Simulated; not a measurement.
# Polarisability and absorbance of two-dimensional IrSI (model structure), part 2 of 2

Wanted: the polarisability per area and the absorbance of a IrSI (model structure) sheet. The cell was made here by substitution or stacking, whether or not such a phase is known.

DFT, PBE, plane-wave PAW, default files, scalar-relativistic, independent-particle optical response without local fields.

So far: The starting structure; Relaxation.

### Step 3. Ground state and bands

The self-consistent density comes first; it also tells whether there is a gap, which decides the occupations and the need for a Drude term.

This step: DFT, PBE, plane-wave PAW, default files, scalar-relativistic, ground state.

The input, input.yaml:

```yaml
crystal:
  lattice:
    - [3.6402390401, 0.0010432255, 0.0]
    - [-1.8210718191, 3.1519896553, 0.0]
    - [0.0, 0.0, 29.3188043746]
  atoms:
    - { symbol: Ir, position: [0.000825085, -0.000825085, 0.3292233092] }
    - { symbol: I, position: [0.3341379831, 0.6658620169, 0.2679684679] }
    - { symbol: S, position: [0.6675009019, 0.3324990981, 0.3676893823] }
  periodic: [true, true, false]
kpoints:
  mp_grid: { grid: [8, 8, 1] }
  band_path:
    path:
      - [0.0, 0.0, 0.0]
      - [0.0, -0.5, 0.0]
      - [0.33333333, -0.66666667, 0.0]
      - [0.0, 0.0, 0.0]
    npoints: 20
scf:
  occupations: { method: fermi_dirac, width: 0.05 }
  n_extra_bands: 7
hamiltonian:
  xc: pbe
  pseudopotentials: { kind: paw }
output:
  forces: true
  stress: true
  populations: true
  write_bands: true
  write_density: true
  write_potential: true
  elf: true
  volumetric_format: npy
```

Run with:

```bash
$ dft run input.yaml --threads 4 --pin off --max-ram 8192MiB --backend cpu --events-out ev --progress --plain --runs-dir out
```

Numbers of over 12 decimals in the logs are rounded to 6 here.

Log:

```text
[...]
Crystal: 3 atoms, lattice volume = 336.460 Å³
Basis set: ecut = 420 eV, 6493 PW (Γ), exchange–correlation on 50×50×400 points (8 copies of the dense FFT grid, shifted against one another)
Bands: 27, of which v1, the nominal top of the filled ones, is band 20 counted from 1 (19 counted from 0)
Symmetry: 2 space group operations
[...]
k-points: 21 of 64 (time reversal used)
[...]
SCF iter   1: F=—  HF=-20350.435659 eV  |F-HF|=—  |Δ(HF+E_count)|=         —  Δρ=2.27e-3  dr2=3.93e-2  ethr=1.77e-3  ⟨swp⟩=17.1  Hψ=5190  notcnv=0  defer=15
[...]
SCF iter   8: F=-20350.436743 eV  HF=-20350.436743 eV  |F-HF|=5.23e-8  |Δ(HF+E_count)|=   6.51e-7  Δρ=6.63e-6  dr2=9.56e-8  ethr=2.50e-10  ⟨swp⟩=27.1  Hψ=7041  notcnv=0
SCF 1 converged in 8 iterations: F = -20350.436743 eV  dr2 = 9.56e-8
[...]
NSCF: frozen V_eff on 61 k-points
SCF converged after 8 iterations
Free energy (F): -20350.436743 eV
[...]
Internal energy: -20350.436595 eV  (E = F + TS)
E sigma→0 (E₀):  -20350.436669 eV
Entropy (-TS):   -0.000149 eV (-0.050 meV/atom)
Fermi energy:    -4.538919 eV
[...]
--- Forces (eV/Å), atoms counted from 1 ---
  atom   1  Ir     0.00001845    -0.00001065    -0.00084757
  atom   2  I      0.00037221    -0.00021475     0.00080933
  atom   3  S     -0.00038902     0.00022445     0.00011747
  max |Σ_I F_I| component: 7.92e-5 eV/Å
--- 2D stress c σ (N/m, compression-positive) ---
       -0.008126      -0.000391      -0.000000
       -0.000391      -0.008578       0.000000
        0.000000       0.000000       0.000000
  P = ½ c Tr σ = -0.0084 N/m
--- Band table (eV; the first three rows and the last of 21) ---
  k-point 0: bands = [... 16 lower, -7.1848, -5.8117, -5.8115, -5.2300, -2.4894, -2.4892, -1.6429, -0.5309, ... 3 higher]
  k-point 1: bands = [... 16 lower, -7.4589, -6.3916, -5.6426, -4.9067, -3.2051, -2.6995, -1.2916, -0.1247, ... 3 higher]
  k-point 2: bands = [... 16 lower, -7.7949, -6.4320, -5.6317, -5.3405, -3.6238, -2.9699, -0.5249, 0.0274, ... 3 higher]
  k-point 20: bands = [... 16 lower, -7.5963, -6.2492, -6.2431, -6.0838, -3.4692, -3.0928, -1.4874, 0.0884, ... 3 higher]
  the weakly bound empty levels are not read free of the cell's end (no_gap_told)
--- Löwdin populations: 3 sites ---
  site symbol       q [e]
     0     Ir     16.6353
     1      I     17.0397
     2      S      6.0776
  spilling = 0.006183 (of n_electrons = 40.000000)
```

Run time: 8.1 s. Hardware: 4 threads of Intel Xeon Platinum 8488C (Sapphire Rapids), shared host; peak memory 0.86 GiB.

Read-outs, printed or worked out from the files:

| Property | Result |
| --- | --- |
| free energy | -20350.4367 eV |
| Fermi energy | -4.539 eV |
| gap by band count | 0.7162 eV |
| electrons | 40 |
| symmetry operations | 2 |
| gap on the path | 0.6365 eV |
| least direct gap on the path | 1.322 eV |

There is a gap, 0.64 eV on the path, so no carriers' term is needed.

Electronic bands along the path, in eV, zero at the Fermi level; v1 is the highest filled band, c1 the lowest empty one:

| point | v4 | v3 | v2 | v1 | c1 | c2 | c3 | c4 |
| --- | --- | --- | --- | --- | --- | --- | --- | --- |
| Γ | -2.65 | -1.27 | -1.27 | -0.69 | 2.05 | 2.05 | 2.90 | 4.01 |
| M | -3.06 | -1.71 | -1.70 | -1.54 | 1.07 | 1.45 | 3.05 | 4.63 |
| K | -3.67 | -1.89 | -1.74 | -1.03 | 0.29 | 1.59 | 3.76 | 6.18 |
| Γ | -2.65 | -1.27 | -1.27 | -0.69 | 2.05 | 2.05 | 2.90 | 4.01 |

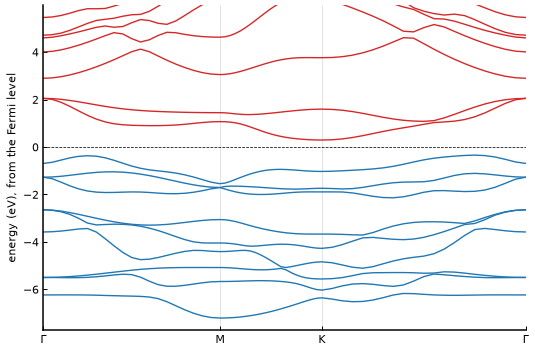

Electronic bands along the path; lines of filled and empty bands in two colours.

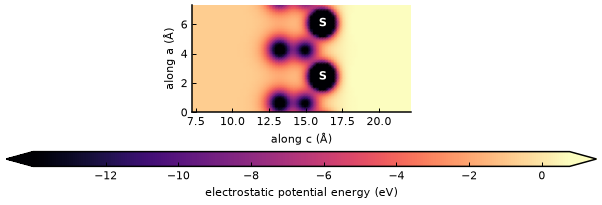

Electrostatic potential energy in the ca plane at fractional y = 0.332, with atoms of S within 0.2 Å of it. With pseudopotentials it is smooth inside the atoms' cores, unlike the true potential. The far vacuum is left out of the map.

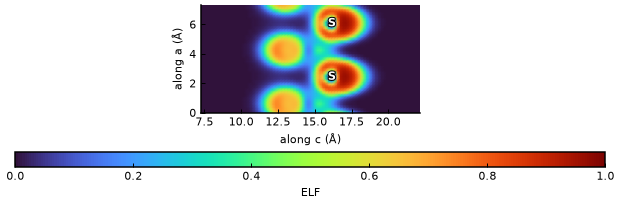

ELF in the ca plane at fractional y = 0.332, with atoms of S within 0.2 Å of it. It is the smooth field of the valence electrons, not physical close to the nuclei. The far vacuum is left out of the map.

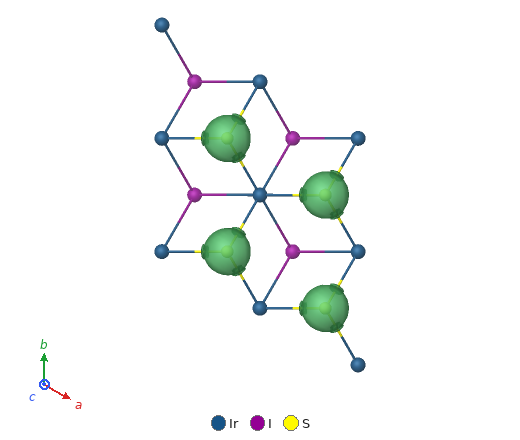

Surface of ELF = 0.85. 2×2×1 cells are drawn.

### Step 4. Spectrum

The spectrum is a sum over vertical transitions between filled and empty bands at the fixed density, so many empty bands are needed.

This step: DFT, PBE, plane-wave PAW, default files, scalar-relativistic, independent-particle optical response without local fields.

input.yaml, the sections that differ from step 3:

```yaml
kpoints:
  mp_grid: { grid: [8, 8, 1] }
scf:
  occupations: { method: fixed }
output:
  optics:
    e_range: [0, 12]
    de: 0.05
    sigma: 0.1
    nscf_kmesh: { grid: [15, 15, 1] }
    bands: { spectra_wanted_up_to: 12 }
# crystal, hamiltonian: as in step 3
```

Log:

```text
[...]
Crystal: 3 atoms, lattice volume = 336.460 Å³
Basis set: ecut = 420 eV, 6493 PW (Γ)
Bands: 24, of which v1, the nominal top of the filled ones, is band 20 counted from 1 (19 counted from 0)
Symmetry: 2 space group operations
[...]
k-points: 21 of 64 (time reversal used)
[...]
SCF iter   1: F=—  HF=-20350.436227 eV  |F-HF|=—  |Δ(HF+E_count)|=         —  Δρ=2.29e-3  dr2=3.91e-2  ethr=1.77e-3  ⟨swp⟩=7.9  Hψ=2952  notcnv=0  defer=42
[...]
SCF iter  14: F=-20350.436768 eV  HF=-20350.436768 eV  |F-HF|=4.37e-11  |Δ(HF+E_count)|=  3.64e-12  Δρ=8.51e-9  dr2=1.88e-12  ethr=1.00e-12  ⟨swp⟩=2.7  Hψ=858  notcnv=0
SCF 1 converged in 14 iterations: F = -20350.436768 eV  dr2 = 1.88e-12
[...]
output.optics: what the bands over the 64 summed would add to eps1, eps2 and the energy-loss function is held between a lower and an upper bound (9 Lanczos steps). eps1, eps2 and their loss function (loss_summed_bands) are given on every row as the summed bands alone make them. Along an axis, on a row where the two bounds hold the loss function to about 1 % of the greater of itself and 0.5 % of |1/eps|, its cell (loss_completed) is given, with the completed eps1 and eps2 that it is formed of (a cell that is left empty reads nan in the table and null in the record). The two bounds hold it so along every axis on all 241 rows up to 12.000 eV. [rest of the remark cut]
SCF converged after 14 iterations
Free energy (F): -20350.436768 eV
[...]
Internal energy: -20350.436768 eV  (E = F + TS)
E sigma→0 (E₀):  -20350.436768 eV
Fermi energy:    -4.906733 eV
[...]
--- Band table (eV; the first three rows and the last of 21) ---
  k-point 0: bands = [... 16 lower, -7.1849, -5.8117, -5.8115, -5.2300, -2.4894 (-2.4894°), -2.4892 (-2.4892°), -1.6420, -0.5503]
  k-point 1: bands = [... 16 lower, -7.4590, -6.3916, -5.6427, -4.9067, -3.2051, -2.6995, -1.2908, -0.1585]
  k-point 2: bands = [... 16 lower, -7.7949, -6.4320, -5.6318, -5.3405, -3.6239, -2.9699, -0.5243, 0.0273]
  k-point 20: bands = [... 16 lower, -7.5963, -6.2492, -6.2432, -6.0839, -3.4693, -3.0929, -1.4874, 0.0885]
  ° read free of the cell's end (the report's vacuum.weakly_bound_levels)
```

Elapsed: 63 s, on 4 threads; peak memory 1.9 GiB; 4.1 min of CPU time.

This step gave:

| Property | Result |
| --- | --- |
| static polarisability along x | 8.615 Å |
| onset (0.5 % absorbance, or the direct gap if higher) | 1.323 eV |
| strongest absorbance peak | 4.187 eV |
| peak absorbance | 17.20 % |
| least direct gap on the mesh | 1.323 eV |
| bands summed | 64 |
| spectra valid up to | 17.78 eV |
| program's estimate of the k-sum error in Im epsilon | 0.11 % |
| electrons in the f-sum | 22.59 |

The absorbance of the free sheet, E ∥ x or y has structure finer than the step of the table below, so its rows give means over 1 eV, whole bins alone (the curve runs from 0 to 12 eV). Peaks (eV: height): 1.6: 16.6, 2.2: 15.1, 2.9: 16.1, 4.2: 17.1, 4.5: 16.5, 9.8: 14.8, 11.3: 14.4.

The absorbance of the free sheet, E ∥ x or y by photon energy; means over each step:

| photon energy (eV) | absorbance of the free sheet, E ∥ x or y (%) |
| --- | --- |
| 1 | 1.72 |
| 2 | 12.2 |
| 3 | 9.79 |
| 4 | 7.33 |
| 5 | 11.3 |
| 6 | 10.7 |
| 7 | 11.5 |
| 8 | 10.1 |
| 9 | 10.8 |
| 10 | 13.3 |
| 11 | 12.5 |

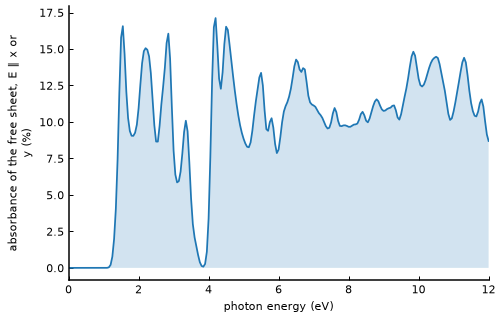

Absorbance of the free sheet, E ∥ x or y against photon energy.

The Im polarisability per area, E ∥ x or y has structure finer than the step of the table below, so its rows give means over 1 eV, whole bins alone (the curve runs from 0 to 12 eV). Peaks (eV: height): 1.6: 20.4, 2.1: 12.8, 2.9: 10.6, 4.2: 7.82.

Table of Im polarisability per area, E ∥ x or y by photon energy; means over each step:

```
photon energy (eV)  Im polarisability per area, E ∥ x or y (Å)
                 1                                        2.14
                 2                                        11.3
                 3                                        5.93
                 4                                        3.18
                 5                                        4.09
                 6                                        3.14
                 7                                        2.97
                 8                                        2.21
                 9                                        2.13
                10                                        2.42
                11                                        2.06
```

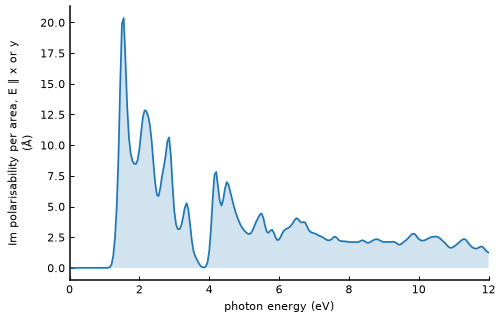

Im polarisability per area, E ∥ x or y against photon energy.

The Re polarisability per area, E ∥ x or y by photon energy:

```csv
photon energy (eV),"Re polarisability per area, E ∥ x or y (Å)"
0.0,8.61
0.5,9.11
1.0,11.5
1.5,15.8
2.0,7.05
2.5,0.0376
3.0,-3.88
3.5,-2.37
4.0,5.95
4.5,1.08
5.0,-0.494
5.5,-0.202
6.0,0.451
6.5,0.0973
7.0,-0.786
7.5,-0.338
8.0,-0.407
8.5,-0.340
9.0,-0.373
9.5,-0.0559
10.0,-0.777
10.5,-0.915
11.0,-0.769
11.5,-1.49
12.0,-1.39
```

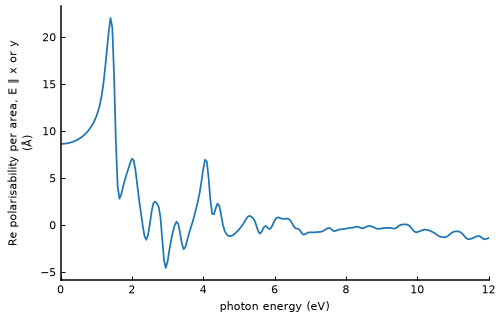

Re polarisability per area, E ∥ x or y, plotted against photon energy.

### Step 5. Static response with local fields

Perturbation theory gives the static response with local fields and the functional's kernel, and it needs no empty bands.

This step: DFT, PBE, plane-wave PAW, default files, scalar-relativistic, static field response by perturbation theory with local fields.

Changes to input.yaml since step 4:

```diff
@@ -17,8 +17,2 @@
   pseudopotentials: { kind: paw }
-output:
-  optics:
-    e_range: [0, 12]
-    de: 0.05
-    sigma: 0.1
-    nscf_kmesh: { grid: [15, 15, 1] }
-    bands: { spectra_wanted_up_to: 12 }
+dielectric: {}
```

Log:

```text
[...]
Crystal: 3 atoms, lattice volume = 336.460 Å³
Basis set: ecut = 420 eV, 6493 PW (Γ), exchange–correlation on 50×50×400 points (8 copies of the dense FFT grid, shifted against one another)
Bands: 24, of which v1, the nominal top of the filled ones, is band 20 counted from 1 (19 counted from 0)
Symmetry: 2 space group operations
k-points: 34 of 64 (irreducible under 1 space group operation, time reversal used)
[...]
SCF iter   1: F=—  HF=-20350.436429 eV  |F-HF|=—  |Δ(HF+E_count)|=         —  Δρ=2.29e-3  dr2=3.92e-2  ethr=1.77e-3  ⟨swp⟩=7.9  Hψ=4780  notcnv=0  defer=68
[...]
SCF iter  11: F=-20350.436726 eV  HF=-20350.436726 eV  |F-HF|=8.44e-10  |Δ(HF+E_count)|=   1.99e-9  Δρ=9.85e-8  dr2=1.40e-11  ethr=1.00e-12  ⟨swp⟩=18.0  Hψ=6103  notcnv=0
SCF 1 converged in 11 iterations: F = -20350.436726 eV  dr2 = 1.40e-11
[...]
DFPT response loops at Γ: preconditioner auto → none (the input reference at scf.mixing.eps_inf says where Resta's filter doesn't serve); β = 0.50; Broyden in place of MSR1
── the response to a field inside a basis, on 8×8×1 k-points: an SCF that follows is theirs, and a resumed run solves both again ──
Bands: 21, of which v1, the nominal top of the filled ones, is band 20 counted from 1 (19 counted from 0)
k-points: 20 of 64 (time reversal used)
[...]
Eigensolver: Dense (20 Hₖ)
SCF iter   1: F=—  HF=-20350.425848 eV  |F-HF|=—  |Δ(HF+E_count)|=         —  Δρ=9.97e-5  dr2=1.08e-5  ethr=1.00e-1
[...]
SCF iter   5: F=-20350.425855 eV  HF=-20350.425855 eV  |F-HF|=2.32e-8  |Δ(HF+E_count)|=   8.86e-8  Δρ=6.31e-6  dr2=5.82e-8  ethr=4.43e-9
SCF 1 converged in 5 iterations: F = -20350.425855 eV  dr2 = 5.82e-8
[...]
SCF converged after 11 iterations
Free energy (F): -20350.436726 eV
[...]
Internal energy: -20350.436726 eV  (E = F + TS)
E sigma→0 (E₀):  -20350.436726 eV
Fermi energy:    -4.906830 eV
[...]
--- Band table (eV; the first three rows and the last of 34) ---
  k-point 0: bands = [... 16 lower, -7.1850, -5.8118, -5.8116, -5.2301, -2.4895 (-2.4895°), -2.4893 (-2.4893°), -1.6429, -0.5324]
  k-point 1: bands = [... 16 lower, -7.4591, -6.3917, -5.6428, -4.9068, -3.2052, -2.6996, -1.2917, -0.1269]
  k-point 2: bands = [... 16 lower, -7.7950, -6.4321, -5.6319, -5.3406, -3.6240, -2.9700, -0.5250, 0.0273]
  k-point 33: bands = [... 16 lower, -7.5964, -6.2493, -6.2433, -6.0840, -3.4694, -3.0930, -1.4875, 0.0884]
  ° read free of the cell's end (the report's vacuum.weakly_bound_levels)
--- Dielectric response (ions clamped): 3 representative field directions + reference, inside a basis on a mesh of 64 k-points (Σ response iterations 21) ---
  ε∞ (high-frequency dielectric tensor):
        4.474729    -0.000723    -0.000339
       -0.000723     4.473893     0.000196
       -0.000339     0.000196     1.175649
  α∞ (the layer's polarisability for a field applied outside it; Å, Gaussian; ε∞ is over the cell's 29.319 Å):
        8.106947    -0.001687    -0.000792
       -0.001687     8.104996     0.000457
       -0.000792     0.000457     0.409810
  Born effective charges Z* (e; rows j = field, columns β = displacement):
    site 0:
        -0.11557   -0.00985    0.00273
        -0.00985   -0.12696   -0.00158
        -0.00023    0.00013    0.05060
    site 1:
        -1.74674   -0.00460   -0.00305
        -0.00460   -1.75206    0.00176
         0.00003   -0.00002   -0.12068
    site 2:
         1.86231    0.01445    0.00031
         0.01445    1.87901   -0.00018
         0.00020   -0.00012    0.07008
  Z* charge neutrality: 3.793e-3 e pre-enforcement
  solved inside a basis spanned on kpoints, on 8×8×1 k-points, its susceptibility summed on 14×14×1: ε∞ is read to err by 1.6e-2, Z* by 2.0e-2 e (field_mesh: kpoints solves on kpoints); Z* is corrected for what the basis lacks
```

Wall time 42 s (4 threads); peak memory 1.6 GiB; 2.6 min of CPU time.

This step gave:

- static polarisability along x: 8.107 Å

Polarisability per area with local fields (Å):

```
8.11 0.00 0.00
0.00 8.11 0.00
0.00 0.00 0.41
```

Diagonal elements. Born, by row:

| atom | Z*xx (e) | Z*yy (e) | Z*zz (e) |
| --- | --- | --- | --- |
| Ir1 | -0.116 | -0.127 | 0.051 |
| I2 | -1.747 | -1.752 | -0.121 |
| S3 | 1.862 | 1.879 | 0.07 |

The principal values of the polarisability per area with local fields are 0.41, 8.10 and 8.11 Å.

### Step 6. Summary of results

* gap on the path: 0.636 eV
* least direct gap on the path: 1.32 eV
* static polarisability along x: 8.61 Å
* onset (0.5 % absorbance, or the direct gap if higher): 1.32 eV
* strongest absorbance peak: 4.19 eV
* peak absorbance: 17.2 %
* static polarisability along x (static response with local fields): 8.11 Å

At this level (PBE, independent particles) the IrSI sheet has a static in-plane polarisability of 8.61 Å (8.11 Å with local fields) and absorbs 14.9 % of green light at normal incidence. The gap is indirect (0.64 eV), so absorption without phonons can begin only at the direct gap of 1.32 eV. Lines 0.1 eV wide carry a tail of absorption under the direct gap, past the threshold already at 1.23 eV. In the base run the highest peak of the absorbance is 17.2 % of normally incident light, at 4.19 eV (E ∥ x, up to 12 eV). With local fields and the functional's kernel the static response is 8.11 against 8.61 for independent particles (-6 %). In the base spectrum excitons and phonon-assisted transitions are missing, and so are local fields; PBE gaps are as a rule too small, which pulls the onset down and the polarisability up. In the base run ε includes the program's bounded estimate of what the bands above those summed add. Spin-orbit coupling is left out although heavy atoms are present. In the base run the cell is 29.3 Å high, and the in-plane polarisability is (ε − 1) times that height over 4π; a run in another cell uses its own height.

[Logs are printed without paths, hosts, clocks, repeated set-up lines and the standing remarks that a program may print on its own settings, such as how far it seeks lower states.]

[Hosts, paths, dates, database ids (printed as entryN), source tags and the programs' standing remarks are cut or masked in the printed files.]
